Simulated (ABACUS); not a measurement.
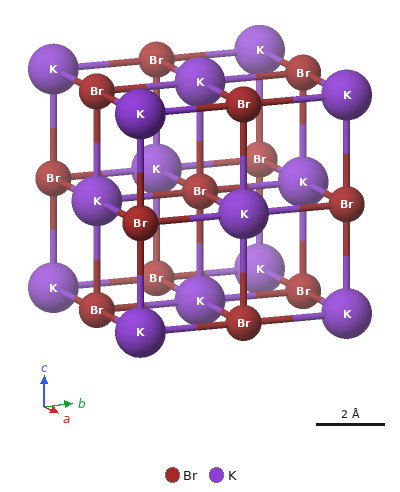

Fig. 1: The structure (ball-and-stick view of the cell 4 times as large as that of the calculation, set on its symmetry axes, seen slightly off an axis). Near neighbours in the crystal (not all of them lie inside the picture): Br has 6 K at 3.30 Å; K has 6 Br at 3.30 Å.

**Band-structure run of KBr**

The run: band-structure run of KBr (Fm-3m, 2 atoms in the cell). Method and program: Kohn-Sham DFT of a periodic cell, rPW86PBE, SPMS ONCV 1.0 PBE, no spin polarisation (ABACUS 3.10.1).

The structure derives from an entry of the Crystallography Open Database. It belongs to a series of runs on one base structure; here: bands on the converged density.

**The input**
```
INPUT_PARAMETERS
suffix              KBr
calculation         nscf
basis_type          pw
pseudo_dir          ./
symmetry            -1
dft_functional      GGA_X_RPW86+GGA_C_PBE
ecutwfc             74.0
pseudo_rcut         10
nspin               1
nbands              18
ks_solver           dav
smearing_method     fd
smearing_sigma      0.00367493
scf_thr             1e-08
scf_nmax            100
mixing_type         broyden
mixing_beta         0.7
init_chg            file
pw_diag_thr         1e-07
out_band            1
kpar                4
```

**File STRU**
```
ATOMIC_SPECIES
Br 79.9040 35_Br_7_2.1_2.2_pbe_n_v1.0.upf
K 39.0983 19_K_9_2.2_2.7_pbe_n_v1.0.upf

LATTICE_CONSTANT
1.8897261246

LATTICE_VECTORS
0.0000000000 3.3000000000 3.3000000000
3.3000000000 0.0000000000 3.3000000000
3.3000000000 3.3000000000 0.0000000000

ATOMIC_POSITIONS
Direct

Br
0.0
1
0.5000000000 0.5000000000 0.5000000000 1 1 1

K
0.0
1
0.0000000000 0.0000000000 0.0000000000 1 1 1
```

**File KPT**
```
K_POINTS
12
Line
0.00000000 0.00000000 0.00000000 10 // G
0.50000000 0.00000000 0.50000000 10 // X
0.50000000 0.25000000 0.75000000 10 // W
0.37500000 0.37500000 0.75000000 10 // K
0.00000000 0.00000000 0.00000000 10 // G
0.50000000 0.50000000 0.50000000 10 // L
0.62500000 0.25000000 0.62500000 10 // U
0.50000000 0.25000000 0.75000000 10 // W
0.50000000 0.50000000 0.50000000 10 // L
0.37500000 0.37500000 0.75000000 1 // K
0.62500000 0.25000000 0.62500000 10 // U
0.50000000 0.00000000 0.50000000 1 // X
```

Run on 4 threads of AMD EPYC (Zen 4), 16 GiB of memory available, shared host.

Launch command:
```bash
OMP_NUM_THREADS=1 mpirun -np 4 abacus > log
```

**What the program printed**
```
ABACUS v3.10.1

               Atomic-orbital Based Ab-initio Computation at UStc

 ------------------------------------------------------------------------------------

 READING GENERAL INFORMATION
                           global_out_dir = OUT.KBr/
                           global_in_card = INPUT
                               pseudo_dir = ./
                              orbital_dir =
                                    DSIZE = 4
                                    GSIZE = 1

 READING UNITCELL INFORMATION
                                    ntype = 2
                  lattice constant (Bohr) = 1.88973
              lattice constant (Angstrom) = 1

 READING ATOM TYPE 1
                               atom label = Br
                      L=0, number of zeta = 1
                      L=1, number of zeta = 1
                      L=2, number of zeta = 1
             number of atom for this type = 1

 READING ATOM TYPE 2
                               atom label = K
                      L=0, number of zeta = 1
                      L=1, number of zeta = 1
                      L=2, number of zeta = 1
             number of atom for this type = 1

                        TOTAL ATOM NUMBER = 2
DIRECT COORDINATES
    atom                   x                   y                   z     mag                  vx                  vy                  vz
taud_Br1            0.5000000000        0.5000000000        0.5000000000  0.0000        0.0000000000        0.0000000000        0.0000000000
taud_K1            0.0000000000        0.0000000000        0.0000000000  0.0000        0.0000000000        0.0000000000        0.0000000000

                          Volume (Bohr^3) = 485.03
                             Volume (A^3) = 71.8739

 Lattice vectors: (Cartesian coordinate: in unit of a_0)
                   +0                +3.3                +3.3
                 +3.3                  +0                +3.3
                 +3.3                +3.3                  +0
 Reciprocal vectors: (Cartesian coordinate: in unit of 2 pi/a_0)
            -0.151515           +0.151515           +0.151515
            +0.151515           -0.151515           +0.151515
            +0.151515           +0.151515           -0.151515
 The esolver type has been set to : ksdft_pw

                PAO radial cut off (Bohr) = 10

 Read in pseudopotential file is 35_Br_7_2.1_2.2_pbe_n_v1.0.upf
                     pseudopotential type = NC
          exchange-correlation functional = PBE
                 nonlocal core correction = 1
                        valence electrons = 7
                                     lmax = 2
                           number of zeta = 2
                     number of projectors = 6
                           L of projector = 0
                           L of projector = 0
                           L of projector = 1
                           L of projector = 1
                           L of projector = 2
                           L of projector = 2
 XC functional updated to : GGA_X_RPW86+GGA_C_PBE
          exchange-correlation functional = GGA_X_RPW86+GGA_C_PBE
                PAO radial cut off (Bohr) = 10

 Read in pseudopotential file is 19_K_9_2.2_2.7_pbe_n_v1.0.upf
                     pseudopotential type = NC
          exchange-correlation functional = PBE
                 nonlocal core correction = 1
                        valence electrons = 9
                                     lmax = 2
                           number of zeta = 3
                     number of projectors = 6
                           L of projector = 0
                           L of projector = 0
                           L of projector = 1
                           L of projector = 1
                           L of projector = 2
                           L of projector = 2
 XC functional updated to : GGA_X_RPW86+GGA_C_PBE
          exchange-correlation functional = GGA_X_RPW86+GGA_C_PBE
     initial pseudo atomic orbital number = 9

 SETUP THE ELECTRONS NUMBER
            electron number of element Br = 7
      total electron number of element Br = 7
             electron number of element K = 9
       total electron number of element K = 9
            AUTOSET number of electrons:  = 16
                           occupied bands = 8
                                   NBANDS = 18
                                   NLOCAL = 18

%%%%%%%%%%%%%%%%%%%%%%%%%%%%%%%%%%%%%%%%%%%%%%%%%%%%%%%%%%%%%%%%%%%%%%%%%%%%%%%%%%%%%%%%%%%%%%%%%%%%%%%%%%
 Warning: the number of valence electrons in pseudopotential > 1 for K: [Ar] 4s1
 Pseudopotentials with additional electrons can yield (more) accurate outcomes, but may be less efficient.
 If you're confident that your chosen pseudopotential is appropriate, you can safely ignore this warning.
%%%%%%%%%%%%%%%%%%%%%%%%%%%%%%%%%%%%%%%%%%%%%%%%%%%%%%%%%%%%%%%%%%%%%%%%%%%%%%%%%%%%%%%%%%%%%%%%%%%%%%%%%%

 SETUP THE PLANE WAVE BASIS
 energy cutoff for charge/potential (unit:Ry) = 296
            fft grid for charge/potential = [ 50, 50, 50 ]
                        fft grid division = [ 1, 1, 1 ]
        big fft grid for charge/potential = [ 50, 50, 50 ]
                                     nbxx = 125000
                                     nrxx = 125000

 SETUP PLANE WAVES FOR CHARGE/POTENTIAL
                    number of plane waves = 41655
                         number of sticks = 1585

 PARALLEL PW FOR CHARGE/POTENTIAL
     PROC   COLUMNS(POT)             PW
        1           1585          41655
 --------------- sum -------------------
        1           1585          41655
                            number of |g| = 391
                                  max |g| = 26.7218
                                  min |g| = 0

----------- Double Check Mixing Parameters Begin ------------
mixing_type: broyden
mixing_beta: 0.7
mixing_gg0: 1
mixing_gg0_min: 0.1
mixing_ndim: 8
----------- Double Check Mixing Parameters End ------------

 SETUP K-POINTS
                                    nspin = 1
                                   nkstot = 102
K-POINTS DIRECT COORDINATES
 KPOINTS    DIRECT_X    DIRECT_Y    DIRECT_Z  WEIGHT
       1  0.00000000  0.00000000  0.00000000  1.0000
       2  0.05000000  0.00000000  0.05000000  1.0000
       3  0.10000000  0.00000000  0.10000000  1.0000
       4  0.15000000  0.00000000  0.15000000  1.0000
       5  0.20000000  0.00000000  0.20000000  1.0000
       6  0.25000000  0.00000000  0.25000000  1.0000
       7  0.30000000  0.00000000  0.30000000  1.0000
       8  0.35000000  0.00000000  0.35000000  1.0000
       9  0.40000000  0.00000000  0.40000000  1.0000
      10  0.45000000  0.00000000  0.45000000  1.0000
      11  0.50000000  0.00000000  0.50000000  1.0000
      12  0.50000000  0.02500000  0.52500000  1.0000
      13  0.50000000  0.05000000  0.55000000  1.0000
      14  0.50000000  0.07500000  0.57500000  1.0000
      15  0.50000000  0.10000000  0.60000000  1.0000
      16  0.50000000  0.12500000  0.62500000  1.0000
      17  0.50000000  0.15000000  0.65000000  1.0000
      18  0.50000000  0.17500000  0.67500000  1.0000
      19  0.50000000  0.20000000  0.70000000  1.0000
      20  0.50000000  0.22500000  0.72500000  1.0000
      21  0.50000000  0.25000000  0.75000000  1.0000
      22  0.48750000  0.26250000  0.75000000  1.0000
      23  0.47500000  0.27500000  0.75000000  1.0000
      24  0.46250000  0.28750000  0.75000000  1.0000
      25  0.45000000  0.30000000  0.75000000  1.0000
      26  0.43750000  0.31250000  0.75000000  1.0000
      27  0.42500000  0.32500000  0.75000000  1.0000
      28  0.41250000  0.33750000  0.75000000  1.0000
      29  0.40000000  0.35000000  0.75000000  1.0000
      30  0.38750000  0.36250000  0.75000000  1.0000
[... 72 further k points ...]

           k-point number in this process = 26
       minimum distributed K point number = 25

[... K-POINTS CARTESIAN COORDINATES: 26 rows ...]

[... K-POINTS DIRECT COORDINATES: 26 rows ...]

 SETUP PLANE WAVES FOR WAVE FUNCTIONS
     energy cutoff for wavefunc (unit:Ry) = 74
              fft grid for wave functions = [ 50, 50, 50 ]
                    number of plane waves = 6303
                         number of sticks = 451

 PARALLEL PW FOR WAVE FUNCTIONS
     PROC   COLUMNS(POT)             PW
        1            451           6303
 --------------- sum -------------------
        1            451           6303

 SETUP NONLOCAL PSEUDOPOTENTIALS IN PLANE WAVE BASIS
 Br non-local projectors:
 projector 1 L=0
 projector 2 L=0
 projector 3 L=1
 projector 4 L=1
 projector 5 L=2
 projector 6 L=2
 K non-local projectors:
 projector 1 L=0
 projector 2 L=0
 projector 3 L=1
 projector 4 L=1
 projector 5 L=2
 projector 6 L=2
      TOTAL NUMBER OF NONLOCAL PROJECTORS = 36

 Init Non-Local PseudoPotential table :
 Init Non-Local-Pseudopotential done.

                                     npwx = 5232

 Make real space PAO into reciprocal space.
       max mesh points in Pseudopotential = 1001
     dq(describe PAO in reciprocal space) = 0.01
                                    max q = 1037

 number of pseudo atomic orbitals for Br is 2
WARNING: norm of atomic wavefunction # 2 of atomic type Br is 0.999998, renormalized

 number of pseudo atomic orbitals for K is 3
WARNING: norm of atomic wavefunction # 3 of atomic type K is 0.990335, renormalized

 -------------------------------------------
 NONSELF-CONSISTENT
 -------------------------------------------
                                 init_chg = file
 try to read charge from file
 Read in the charge density: OUT.KBr//KBr-CHARGE-DENSITY.restart

 PW ALGORITHM --------------- ION=   1  ELEC=   1--------------------------------

 k(1/102) Iter steps (avg)=21 threshold=1e-07
 k(2/102) Iter steps (avg)=24 threshold=1e-07
 k(3/102) Iter steps (avg)=15 threshold=1e-07

 k(4/102) Iter steps (avg)=15 threshold=1e-07

 k(5/102) Iter steps (avg)=15 threshold=1e-07
 k(6/102) Iter steps (avg)=16 threshold=1e-07
 k(7/102) Iter steps (avg)=18 threshold=1e-07
 k(8/102) Iter steps (avg)=15 threshold=1e-07

 k(9/102) Iter steps (avg)=24 threshold=1e-07
 k(10/102) Iter steps (avg)=31 threshold=1e-07

 k(11/102) Iter steps (avg)=20 threshold=1e-07

 k(12/102) Iter steps (avg)=43 threshold=1e-07

 k(13/102) Iter steps (avg)=25 threshold=1e-07
 k(14/102) Iter steps (avg)=29 threshold=1e-07
 k(15/102) Iter steps (avg)=32 threshold=1e-07
 k(16/102) Iter steps (avg)=35 threshold=1e-07
 k(17/102) Iter steps (avg)=43 threshold=1e-07
 k(18/102) Iter steps (avg)=34 threshold=1e-07
 k(19/102) Iter steps (avg)=45 threshold=1e-07
 k(20/102) Iter steps (avg)=54 threshold=1e-07
 k(21/102) Iter steps (avg)=29 threshold=1e-07
 k(22/102) Iter steps (avg)=27 threshold=1e-07
 k(23/102) Iter steps (avg)=26 threshold=1e-07
 k(24/102) Iter steps (avg)=25 threshold=1e-07
 k(25/102) Iter steps (avg)=28 threshold=1e-07
 k(26/102) Iter steps (avg)=29 threshold=1e-07
[... levels at 26 k points of this process ...]

 Density error is 0.00000000000
                          Error Threshold = 1.00000000000e-07
----------------------------------------------------------
     Energy           Rydberg                 eV
----------------------------------------------------------
 E_KohnSham     -91.4975264050       -1244.8877120132
 E_KS(sigma->0) -91.4975264050       -1244.8877120132
 E_Harris       -91.4975264050       -1244.8877120132
 E_band         -9.7953629622        -133.2727502647
 E_one_elec     -28.7772904500       -391.5351231208
 E_Hartree      19.0886240946        259.7140546673
 E_xc           -23.0109848812       -313.0805109759
 E_Ewald        -58.7978751685       -799.9861325838
 E_entropy(-TS) -0.0000000000        -0.0000000000
 E_descf        0.0000000000         0.0000000000
 E_exx          0.0000000000         0.0000000000
 E_Fermi        0.1977951549         2.6911411438
----------------------------------------------------------

 charge density convergence is achieved
 final etot is -1244.8877120 eV
 EFERMI = 2.6911411438 eV

 STATE ENERGY(eV) AND OCCUPATIONS    NSPIN == 1
 1/26 kpoint (Cartesian) = 0.0000 0.0000 0.0000 (5161 pws)
       1       -26.7296      0.0196078
       2       -11.2253      0.0196078
       3       -10.1671      0.0196078
       4       -10.1671      0.0196078
       5       -10.1671      0.0196078
       6        1.10948      0.0196078
       7        1.10948      0.0196078
       8        1.10948      0.0196078
       9        5.35011    1.57369e-25
      10        8.57929    1.40791e-53
      11        8.57929    1.40791e-53
      12        8.57929    1.40791e-53
      13        9.43701    4.99517e-61
      14        9.43701    4.99517e-61
      15        12.5722    2.93006e-88
      16        15.9899        0.00000
      17        15.9899        0.00000
      18        15.9899        0.00000

 2/26 kpoint (Cartesian) = 0.0000 0.015152 0.0000 (5145 pws)
       1       -26.7294      0.0196078
       2       -11.2320      0.0196078
       3       -10.1680      0.0196078
       4       -10.1680      0.0196078
       5       -10.1568      0.0196078
       6        1.04987      0.0196078
       7        1.10016      0.0196078
       8        1.10016      0.0196078
       9        5.44103    2.55405e-26
      10        8.50452    6.28127e-53
      11        8.64339    3.90662e-54
      12        8.64339    3.90662e-54
      13        9.45586    3.42643e-61
      14        9.50541    1.27195e-61
      15        12.6990        0.00000
      16        15.6442        0.00000
      17        15.6442        0.00000
      18        16.0097        0.00000

 3/26 kpoint (Cartesian) = 0.0000 0.030303 0.0000 (5161 pws)
       1       -26.7289      0.0196078
       2       -11.2485      0.0196078
       3       -10.1706      0.0196078
       4       -10.1706      0.0196078
       5       -10.1309      0.0196078
       6       0.896236      0.0196078
       7        1.07385      0.0196078
       8        1.07385      0.0196078
       9        5.68750    1.84648e-28
      10        8.30804    3.19605e-51
      11        8.83246    8.90357e-56
      12        8.83246    8.90357e-56
      13        9.51144    1.12732e-61
      14        9.70287    2.45070e-63
      15        13.0470        0.00000
      16        15.1192        0.00000
      17        15.1192        0.00000
      18        15.2423        0.00000

 4/26 kpoint (Cartesian) = 0.0000 0.045455 0.0000 (5181 pws)
       1       -26.7281      0.0196078
       2       -11.2661      0.0196078
       3       -10.1746      0.0196078
       4       -10.1746      0.0196078
       5       -10.1015      0.0196078
       6       0.702950      0.0196078
       7        1.03499      0.0196078
       8        1.03499      0.0196078
       9        6.03331    1.83118e-31
      10        8.04628    6.00137e-49
      11        9.13713    2.01045e-58
      12        9.13713    2.01045e-58
      13        9.60079    1.88794e-62
      14        10.0014    6.25989e-66
      15        13.5427        0.00000
      16        14.2972        0.00000
      17        14.6026        0.00000
      18        14.6026        0.00000

 5/26 kpoint (Cartesian) = 0.0000 0.060606 0.0000 (5209 pws)
       1       -26.7271      0.0196078
       2       -11.2758      0.0196078
       3       -10.1797      0.0196078
       4       -10.1797      0.0196078
       5       -10.0817      0.0196078
       6       0.520373      0.0196078
       7       0.989387      0.0196078
       8       0.989387      0.0196078
       9        6.42725    6.93459e-35
      10        7.76771    1.57730e-46
      11        9.54225    6.08736e-62
      12        9.54225    6.08735e-62
      13        9.71864    1.78772e-63
      14        10.3395    7.24192e-69
      15        13.4051        0.00000
      16        14.0991        0.00000
      17        14.1293        0.00000
      18        14.1293        0.00000

 6/26 kpoint (Cartesian) = 0.0000 0.075758 0.0000 (5201 pws)
       1       -26.7259      0.0196078
       2       -11.2715      0.0196078
       3       -10.1854      0.0196078
       4       -10.1854      0.0196078
       5       -10.0816      0.0196078
       6       0.380250      0.0196078
       7       0.942851      0.0196078
       8       0.942851      0.0196078
       9        6.83578    1.96114e-38
      10        7.50362    3.10294e-44
      11        9.85707    1.12195e-64
      12        10.0260    3.82872e-66
      13        10.0260    3.82872e-66
      14        10.6075    3.40077e-71
      15        12.6381    7.84224e-89
      16        13.7231        0.00000
      17        13.7231        0.00000
      18        14.6152        0.00000

[... levels at 20 further k points ...]

 --------------------------------------------
 !FINAL_ETOT_IS -1244.887712013170 eV
 --------------------------------------------

 Output bands in file: OUT.KBr/BANDS_1.dat
```

**Standard output**
```
ABACUS v3.10.1

               Atomic-orbital Based Ab-initio Computation at UStc

 dft_functional readin is: GGA_X_RPW86+GGA_C_PBE
 dft_functional in pseudopot file is: PBE
 Please make sure this is what you need
 dft_functional readin is: GGA_X_RPW86+GGA_C_PBE
 dft_functional in pseudopot file is: PBE
 Please make sure this is what you need

%%%%%%%%%%%%%%%%%%%%%%%%%%%%%%%%%%%%%%%%%%%%%%%%%%%%%%%%%%%%%%%%%%%%%%%%%%%%%%%%%%%%%%%%%%%%%%%%%%%%%%%%%
 Warning: the number of valence electrons in pseudopotential > 1 for K: [Ar] 4s1
 Pseudopotentials with additional electrons can yield (more) accurate outcomes, but may be less efficient.
 If you're confident that your chosen pseudopotential is appropriate, you can safely ignore this warning.
%%%%%%%%%%%%%%%%%%%%%%%%%%%%%%%%%%%%%%%%%%%%%%%%%%%%%%%%%%%%%%%%%%%%%%%%%%%%%%%%%%%%%%%%%%%%%%%%%%%%%%%%%

 UNIFORM GRID DIM        : 50 * 50 * 50
 UNIFORM GRID DIM(BIG)   : 50 * 50 * 50
func,idGGA_X_RPW86 144
func,idGGA_C_PBE 130
 ---------------------------------------------------------
 ---------------------------------------------------------
 SPIN    KPOINTS         PROCESSORS  THREADS
 1       102             4           4
 ---------------------------------------------------------
 Use plane wave basis
 ---------------------------------------------------------
 ELEMENT NATOM       XC
 Br      1
 K       1
 ---------------------------------------------------------
 Initial plane wave basis and FFT box
 ---------------------------------------------------------
 -------------------------------------------
 NONSELF-CONSISTENT :
 -------------------------------------------
 START CHARGE      : file
 ITER       ETOT/eV          EDIFF/eV         DRHO     TIME/s
 DA1     -1.24488771e+03   0.00000000e+00   0.0000e+00  10.99
```

**Key numbers**

```tsv
quantity	value
outcome	converged
space group (tolerance 0.01 Å)	Fm-3m (225)
electrons treated	16
Fermi energy of the self-consistent step	2.678 eV
gap on the band path	4.24 eV
wall time	12 s (CPU time 46 s)
peak memory	0.56 GiB
```
